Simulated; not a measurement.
# C3H8Si: reading failed and doubtful runs

Aim: try 3 inputs for C3H8Si as typed, read how each ends, and find what has to change.

Program: an electronic-structure code, Gaussian basis. Level of theory: the settings change from run to run. These are calculated values, not measurements.

### Step 1. The geometry

An earlier PBE0-D4 in a triple-zeta def2 set relaxation fixed the geometry.

SMILES `CC1C[SiH2]1`, 12 atoms, charge 0, spin multiplicity 1.

Atoms are counted from 1 here; the program's logs count them from 0.

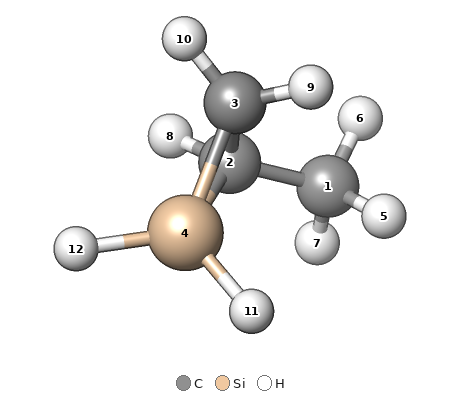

The structure; carbon grey, silicon light orange, hydrogen white; atoms are numbered from 1 in the order of the file.

As a file:

```
C    -0.83649    1.10313   -0.67537
C    -0.43717    0.09315    0.36998
C     1.05614   -0.00220    0.74275
Si    0.36655   -1.52376   -0.05144
H    -0.17808    1.05487   -1.54747
H    -0.77999    2.12387   -0.28118
H    -1.85665    0.93238   -1.02680
H    -1.09718    0.07204    1.23481
H     1.72436    0.62576    0.15989
H     1.30108   -0.00753    1.79996
H     0.70845   -1.80290   -1.46314
H     0.10589   -2.72402    0.77201
```

### Step 2. Try 1

Contents of in.yaml:

```yaml
crystal:
  periodic: [false, false, false]
  atoms:
    - {symbol: C, position_ang: [-1.840274, 2.426883, -1.485819]}
    - {symbol: C, position_ang: [-0.961771, 0.204939, 0.813958]}
    - {symbol: C, position_ang: [2.323498, -0.004845, 1.634049]}
    - {symbol: Si, position_ang: [0.806419, -3.352271, -0.113165]}
    - {symbol: H, position_ang: [-0.391776, 2.320718, -3.404440]}
    - {symbol: H, position_ang: [-1.715985, 4.672525, -0.618601]}
    - {symbol: H, position_ang: [-4.084624, 2.051227, -2.258968]}
    - {symbol: H, position_ang: [-2.413803, 0.158483, 2.716593]}
    - {symbol: H, position_ang: [3.793584, 1.376682, 0.351757]}
    - {symbol: H, position_ang: [2.862375, -0.016560, 3.959916]}
    - {symbol: H, position_ang: [1.558585, -3.966375, -3.218899]}
    - {symbol: H, position_ang: [0.232949, -5.992843, 1.698419]}
basis:
  gaussian: {orbitals: pcseg-2, fitting: {mean_field: cc-pVTZ-jkfit}}
hamiltonian: {xc: {name: r2SCANh}, dispersion: d3bj}
output: {forces: true}
```

Started as:

```console
dft run in.yaml --threads 2 --pin off --events-out ev --progress --plain --max-ram 4352MiB
```

Output, shortened:

```text
Warning: the engine holds no damping parameters fitted to this dispersion correction and functional, so the run takes those fitted to r2scanh beside the three-body term, which d3bj leaves out (hamiltonian.dispersion, under Limitations)
Functional definition: r2SCANh
  name "r2SCANh"
  cite "Bursch, Neugebauer, Ehlert & Grimme, J. Chem. Phys. 156, 134105 (2022) doi:10.1063/5.0086040"
  cite "Furness, Kaplan, Ning, Perdew & Sun, J. Phys. Chem. Lett. 11, 8208 (2020) doi:10.1021/acs.jpclett.0c02405"
  cite "Furness, Kaplan, Ning, Perdew & Sun, J. Phys. Chem. Lett. 11, 9248 (2020) doi:10.1021/acs.jpclett.0c03077"
  parent r2scan
[...]
598 factors; integrals over basis functions are off by at most 8.9e-1 eV
[...]
mean field -11066.49310591 eV, -406.6861205037 hartree, gradient 2.3e-5 eV, S^2 0.000000; 8 other end points of the search recorded, 0 dependent functions left out
[...]
reference -11066.49313789 eV, -406.6861216790 hartree; 20, 20 occupied and 216, 216 virtual orbitals, 598 factors
Total energy: -11066.55845924 eV, -406.6885221942 hartree
Atom 0 at    -1.840274     2.426883    -1.485819 Å, force    -0.430176     0.930456    -0.916850 eV/Å
Atom 1 at    -0.961771     0.204939     0.813958 Å, force    -1.245758     0.315751     1.267549 eV/Å
Atom 2 at     2.323498    -0.004845     1.634049 Å, force     1.428839     1.107701     0.813618 eV/Å
Atom 3 at     0.806419    -3.352271    -0.113165 Å, force     0.005651    -0.968038    -0.386501 eV/Å
Atom 4 at    -0.391776     2.320718    -3.404440 Å, force    -1.266661     0.084317     1.689462 eV/Å
Atom 5 at    -1.715985     4.672525    -0.618601 Å, force    -0.117210    -1.966696    -0.775308 eV/Å
Atom 6 at    -4.084624     2.051227    -2.258968 Å, force     1.994938     0.352840     0.674507 eV/Å
Atom 7 at    -2.413803     0.158483     2.716593 Å, force     1.432176     0.076776    -1.940560 eV/Å
Atom 8 at     3.793584     1.376682     0.351757 Å, force    -1.350115    -1.320141     1.398938 eV/Å
Atom 9 at     2.862375    -0.016560     3.959916 Å, force    -0.392744     0.114300    -2.326544 eV/Å
Atom 10 at     1.558585    -3.966375    -3.218899 Å, force    -0.314603     0.197810     1.309643 eV/Å
Atom 11 at     0.232949    -5.992843     1.698419 Å, force     0.255661     1.074925    -0.807954 eV/Å
Dipole moment:     0.183167    -0.211717     0.281878 e Å
```

Run time: 26 s. Hardware: 2 threads of Arm Neoverse V1, shared host.

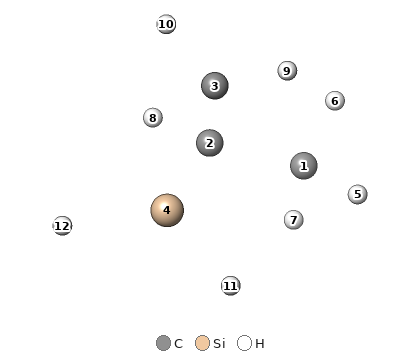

The geometry of this input.

**Diagnosis.** It ended without an error, which proves nothing about the input. The geometry is stretched to more than twice its size. The shortest distance is 2.39 Å (C3–H10), against 1.09 Å in the relaxed molecule. Its energy is no property of the relaxed molecule. Cure: use the relaxed coordinates.

### Step 3. Try 2

Contents of in.yaml:

```yaml
crystal:
  periodic: [false, false, false]
  atoms:
    - {symbol: C, position_ang: [-0.836488, 1.103128, -0.675372]}
    - {symbol: C, position_ang: [-0.437168, 0.093154, 0.369981]}
    - {symbol: C, position_ang: [1.056136, -0.002202, 0.742749]}
    - {symbol: Si, position_ang: [0.366554, -1.523759, -0.051439]}
    - {symbol: H, position_ang: [-0.178080, 1.054872, -1.547473]}
    - {symbol: H, position_ang: [-0.779993, 2.123875, -0.281182]}
    - {symbol: H, position_ang: [-1.856647, 0.932376, -1.026804]}
    - {symbol: H, position_ang: [-1.097183, 0.072038, 1.234815]}
    - {symbol: H, position_ang: [1.724356, 0.625764, 0.159889]}
    - {symbol: H, position_ang: [1.301079, -0.007527, 1.799962]}
    - {symbol: H, position_ang: [0.708448, -1.802898, -1.463136]}
    - {symbol: H, position_ang: [0.105886, -2.724020, 0.772008]}
basis:
  gaussian: {orbitals: def2-TZVPP, fitting: {mean_field: cc-pVTZ-jkfit}}
hamiltonian: {xc: {name: HF}}
correlation: {method: mp2, frozen_orbitals: {C: 0}}
output: {forces: true}
```

Same command.

Output:

```text
Functional definition: HF
  name "HF"
  cite "Fock, Z. Phys. 61, 126 (1930) doi:10.1007/BF01340294"
  parent pbe
  exchange = exact_x
  correlation = 0
Error: "frozen_orbitals" has no count for Si
```

Wall time 0.05 s (2 threads of Arm Neoverse V1, shared host).

What is wrong: The program refused the input. Frozen orbitals are typed for one element alone, and the program wants a count for each. Fix: leave frozen_orbitals out, or give every element a count that its core really has.

### Step 4. Try 3

Contents of in.yaml:

```yaml
crystal:
  periodic: [false, false, false]
  atoms:
    - {symbol: C, position_ang: [-1.926705, 1.852331, -1.103902]}
    - {symbol: C, position_ang: [-0.621808, 0.373160, -0.006620]}
    - {symbol: C, position_ang: [1.975971, -0.058972, 0.915592]}
    - {symbol: Si, position_ang: [0.468578, -3.372619, -0.106587]}
    - {symbol: H, position_ang: [-0.253243, 2.226402, -3.002760]}
    - {symbol: H, position_ang: [-1.388413, 4.606696, -0.154221]}
    - {symbol: H, position_ang: [-3.349583, 1.468398, -2.385099]}
    - {symbol: H, position_ang: [-2.203049, -0.303967, 2.235747]}
    - {symbol: H, position_ang: [2.963661, 1.255242, 0.196413]}
    - {symbol: H, position_ang: [2.352318, 0.113770, 3.788400]}
    - {symbol: H, position_ang: [1.592952, -3.269762, -2.464124]}
    - {symbol: H, position_ang: [0.088299, -5.197749, 1.531503]}
basis:
  gaussian: {orbitals: def2-mTZVPP, final_grid: {core_spheres: 20, valence_spheres: 16, degree: 47}}
total_charge: -1
magnetization: {spin_polarized: true, initial_magnetization: 1}
hamiltonian: {xc: {name: PBE}, dispersion: d4}
```

Launched as before.

Output, shortened:

```text
Functional definition: PBE
  name "PBE"
  cite "Perdew, Burke & Ernzerhof, Phys. Rev. Lett. 77, 3865 (1996) doi:10.1103/PhysRevLett.77.3865"
  parent pbe
[...]
1260 factors; their error is unknown
[...]
mean field -11075.02068174 eV, -406.9995031354 hartree, gradient 2.8e-5 eV, S^2 4.253496; 12 other end points of the search recorded, 0 dependent functions left out
reference -11075.02073913 eV, -406.9995052443 hartree; 21, 20 occupied and 103, 104 virtual orbitals, 1260 factors
Total energy: -11075.26850513 eV, -407.0086104769 hartree
```

It took 40 s on 2 threads of Arm Neoverse V1, shared host.

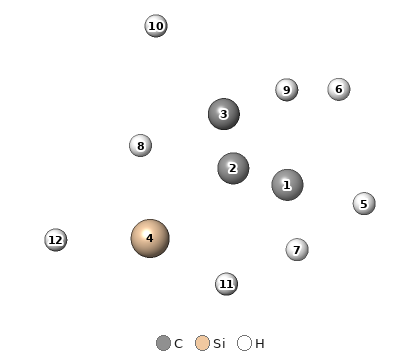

The geometry of this input.

What is wrong: The run converged, but a converged run isn't a right one. The coordinates are in bohr but typed as ångström. The shortest distance is 1.79 Å (C3–H9), against 1.09 Å in the relaxed molecule. It also asks for charge -1 and multiplicity 2, another species or state than the molecule above. Its energy is no property of the relaxed molecule. Fix: take the coordinates from the file in ångström, and set charge and spin to those of the species named.

### Step 5. Summary

```
try            level      ended                                                                                    cause    time
  1  r2SCANh/pcseg-2  converged                                    the geometry is stretched to more than twice its size    26 s
  2   MP2/def2-TZVPP    refused  frozen orbitals are typed for one element alone, and the program wants a count for each  0.05 s
  3  PBE/def2-mTZVPP  converged                                        the coordinates are in bohr but typed as ångström    40 s
```

**Reading.** 2 converged, 1 refused. A refusal costs next to no computing time. The dangerous case is the input that converges on a wrong geometry, charge, spin, basis or grid: often only a look at the input shows it.
